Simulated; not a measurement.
# Single-point calculation of H

System: H (4 atoms in the cell).
Method: DFT, PBE, dispersion d3bj, plane waves, norm-conserving potentials, no spin polarisation.

The structure derives from a Materials Project entry. Figures and captions count atoms from 1; the log counts them from 0 in places.

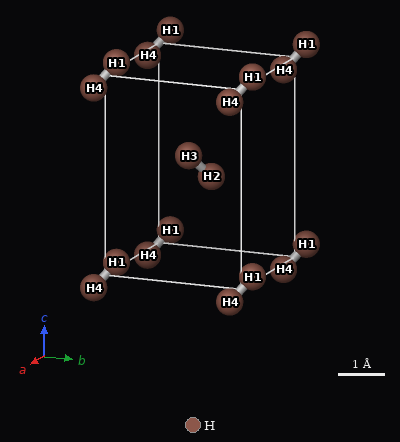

**Figure 1.** The structure (ball-and-stick view of the cell of the calculation, seen slightly off an axis; atoms are numbered from 1 in the order of the input). Near neighbours in the crystal (not all of them lie inside the picture): H has 1 H at 0.75 Å.

Input file:
```yaml
crystal:
  lattice:
    - [2.3784155789, -2.2540820768, 0.0]
    - [2.3784155789, 2.2540820768, 0.0]
    - [0.0, 0.0, 4.5123637547]
  atoms:
    - { symbol: H, position: [0.9400013801, 0.0599986199, 0.0577145415] }
    - { symbol: H, position: [0.4400013801, 0.5599986199, 0.4422854585] }
    - { symbol: H, position: [0.5599986199, 0.4400013801, 0.5577145415] }
    - { symbol: H, position: [0.0599986199, 0.9400013801, 0.9422854585] }
kpoints:
  mp_grid: { grid: [6, 6, 4] }
hamiltonian:
  xc: pbe
  dispersion: d3bj
  pseudopotentials: { kind: nc, accuracy: standard }
scf:
  occupations: { method: gaussian, width: 0.02 }
output:
  forces: true
  eigenvalues: true
  stress: true
```

Machine: 2 threads of Arm Neoverse V1, 24 GiB of memory available, shared host.

Launch command:
```bash
dft run input.yaml --threads 2 --pin off --max-ram 5120MiB --backend cpu --events-out ev --progress --plain --runs-dir out
```

Log:
```
Engine: dft, aarch64-unknown-linux-gnu
Pseudopotentials: kind: nc
Pseudopotential: H, nc, valence charge 1, recommended cutoff 979.609905 eV (normal), H.nc.paw (PseudoDojo's, or run here from an input of PseudoDojo's; its table is named by hamiltonian.pseudopotentials.accuracy)
Functional definition: PBE
  parameter kappa = 0.804
  parameter beta = 0.06672455060314922
  exchange = pbe_x(kappa = kappa, mu = beta*pi^2/3)
  correlation = pbe_c(beta = beta)
Crystal: 4 atoms, lattice volume = 48.383 Å³
Basis set: ecut = 979.609905 eV, 3401 PW (Γ), exchange–correlation on 72×72×96 points (8 copies of the dense FFT grid, shifted against one another)
Bands: 6, of which v1, the nominal top of the filled ones, is band 2 counted from 1 (1 counted from 0)
Symmetry: 8 space group operations
Space group: Cmce (ITA 64), of the structure as read, at distance tolerance 3.6e-5 Å
k-points: 39 of 144
Non-local potential: H, projectors of the file, l = 0: 2, l = 1: 1
Initial density: superposition of atomic densities (chi_scale 0.1, normalization cell)
Initial wavefunctions: pseudopotential atomic-orbital guess
Functional: x = pbe(κ = 0.804, μ = 0.2195149727645171), c = pbe(β = 0.06672455060314922)
SCF iter   1: F=—  HF=-64.701366 eV  |F-HF|=—  |Δ(HF+E_count)|=         —  Δρ=8.86e-2  dr2=2.88e0  ethr=3.10e-3  ⟨swp⟩=5.7  Hψ=2243  notcnv=0
preconditioner: auto → none  [insulator: Δε(μ)=10.867 eV  Ē_g=14.611 eV  σ=0.020 eV  W_gap=1.00  n_scr=2 (ndim 8)  ℏωp=10.7 eV  f_vac=0.000  D(μ)=0.00/eV (n_scr^D=0)  ε∞_Penn≈1.5]
SCF iter   2: F=—  HF=-63.751373 eV  |F-HF|=—  |Δ(HF+E_count)|=   9.50e-1  Δρ=3.29e-2  dr2=4.08e-1  ethr=3.10e-3  ⟨swp⟩=3.0  Hψ=920  notcnv=0
SCF iter   3: F=—  HF=-63.587253 eV  |F-HF|=—  |Δ(HF+E_count)|=   1.64e-1  Δρ=1.70e-3  dr2=7.20e-4  ethr=3.10e-3  ⟨swp⟩=3.1  Hψ=599  notcnv=0
SCF iter   4: F=—  HF=-63.587117 eV  |F-HF|=—  |Δ(HF+E_count)|=   1.37e-4  Δρ=1.97e-4  dr2=2.04e-5  ethr=1.80e-5  ⟨swp⟩=2.7  Hψ=470  notcnv=0
SCF iter   5: F=—  HF=-63.587120 eV  |F-HF|=—  |Δ(HF+E_count)|=   2.97e-6  Δρ=1.64e-5  dr2=8.74e-8  ethr=2.50e-9  ⟨swp⟩=5.4  Hψ=1566  notcnv=0
SCF iter   6: F=-63.587120 eV  HF=-63.587120 eV  |F-HF|=8.61e-10  |Δ(HF+E_count)|=   8.87e-8  Δρ=2.21e-6  dr2=1.61e-9  ethr=2.18e-9  ⟨swp⟩=2.0  Hψ=741  notcnv=0
SCF 1 converged in 6 iterations: F = -63.587120 eV  dr2 = 1.61e-9
```

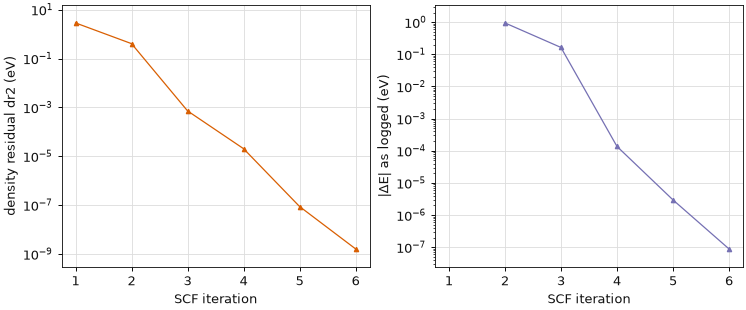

**Figure 2.** Convergence of the self-consistent field: density residual dr2 and size of the energy change against the SCF iteration. The residual falls at every step.

```
SCF converged after 6 iterations
Free energy (F): -63.587120 eV
Harris-Foulkes:  -63.587120 eV  (|F-HF|=8.61e-10)
Internal energy: -63.587120 eV  (E = F + TS)
E sigma→0 (E₀):  -63.587120 eV
Fermi energy:    -3.601228 eV
--- Per-component energies (eV) ---
  E_band       = -35.363753
  E_kinetic    = 60.423141
  E_local      = -78.738028  (includes V_loc(G=0)·N_el)
  E_nonlocal   = -10.838407
  E_hartree    = 21.000150
  E_xc         = -37.552943
  E_vxc        = -48.210994  (∫ρ·V_xc dr)
  E_ewald      = -17.805582
  E_disp       = -0.075452  (pairwise vdW)
  E_smearing   = -0.000000  (= −TS)
  E_closure    = -0.000000  (closes the sum)
  Σ components = -63.587120   (vs F -63.587120, Δ=0.00e0)
--- Forces (eV/Å), atoms counted from 1 ---
  atom   1  H      0.00000000    -0.02664359    -0.02526227
  atom   2  H      0.00000000    -0.02664359     0.02526227
  atom   3  H      0.00000000     0.02664359    -0.02526227
  atom   4  H      0.00000000     0.02664359     0.02526227
  max |Σ_I F_I| component: 6.94e-18 eV/Å
--- Stress (GPa, compression-positive) ---
       -0.006262       0.000000       0.000000
        0.000000      -0.104244       0.000000
        0.000000       0.000000      -0.075194
  P = ⅓ Tr σ = -0.0619 GPa (-0.619 kbar)
--- Band table (eV; the first three rows and the last of 39) ---
  k-point 0: bands = ["-10.2659", "-8.2431", "2.0488", "5.4711", "6.1503", "7.7452"]
  k-point 1: bands = ["-10.0160", "-8.5972", "2.2449", "4.3402", "7.0406", "8.8845"]
  k-point 2: bands = ["-9.3572", "-9.3572", "3.0217", "3.0217", "8.3776", "8.3776"]
  k-point 38: bands = ["-8.3548", "-8.3548", "3.2412", "3.2412", "4.6478", "4.6478"]
```

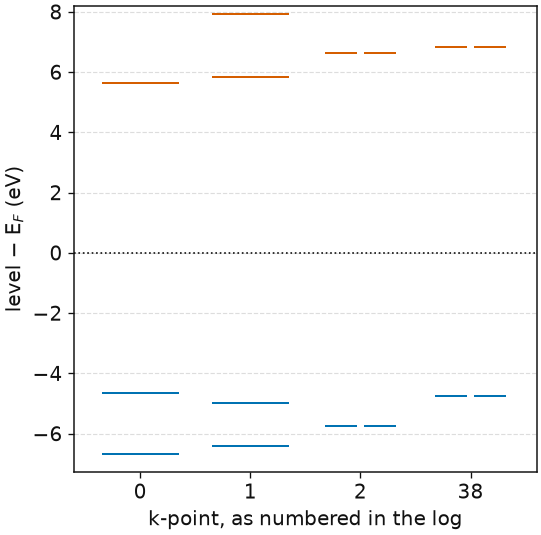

**Figure 3.** Kohn–Sham levels near the Fermi level (dotted) at the few k-points that the log prints; levels within 0.02 eV of each other stand side by side. Among these points the highest filled and lowest empty levels are 10.29 eV apart; the gap on the full mesh, 9.25 eV, has an edge at a point that isn't printed.

Summary:

| quantity | value |
| --- | --- |
| outcome | converged |
| space group (tolerance 0.01 Å) | Cmce (64) |
| electrons treated | 4 |
| free energy | −63.5871 eV |
| Fermi energy | −3.601 eV |
| gap on the k-point mesh | 9.25 eV |
| pressure | −0.06 GPa |
| largest force (length of the vector) | 0.037 eV/Å |
| wall time | 1.4 s (CPU time 2.7 s) |
| peak memory | 0.31 GiB |

Settings chosen away from the usual ones: hamiltonian.pseudopotentials set to {"kind": "nc", "accuracy": "standard"}; basis.ecutwfc removed.
